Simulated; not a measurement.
# Infrared spectrum of CuCl from first principles

Nantokite (CuCl) in the cubic space group F4̄3m, a = 5.406 Å. The modes were computed with PBE by linear response (a plane-wave cutoff of 420 eV and 12 × 12 × 12 k-points). Each line is drawn with a width of 12 cm⁻¹, chosen for the plot; the lines are those of transverse modes, and the longitudinal ones of polar modes lie higher.

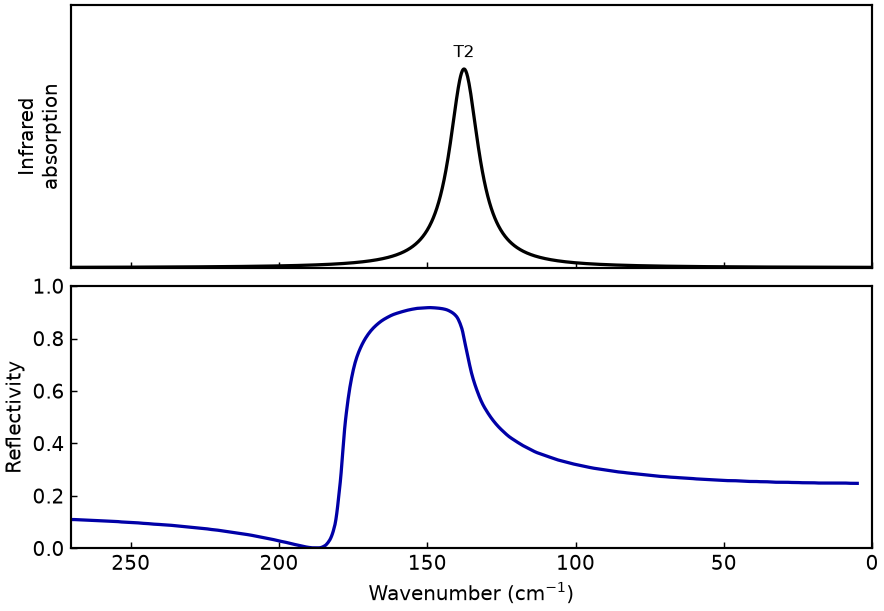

With two atoms in the primitive cell there are 3 optical modes. The two transverse ones lie at 137.6 cm⁻¹; the longitudinal one is lifted by its electric field. The vibrations raise the dielectric constant from 5.26 (electrons alone) to 8.92. By the Lyddane–Sachs–Teller relation the longitudinal partner of the single infrared mode then lies at 179 cm⁻¹. More than 80 % of the light is reflected from about 140 to 170 cm⁻¹: the reststrahlen band. The reflectivity treats each mode as an oscillator whose damping is assumed to be 2 % of its frequency.

Cost of the run (DFPT phonons, PBE, CuCl, 2 atoms, k-mesh 12×12×12, cutoff 420 eV): 41 s of wall time on 4 threads of Arm Neoverse V1, shared host.
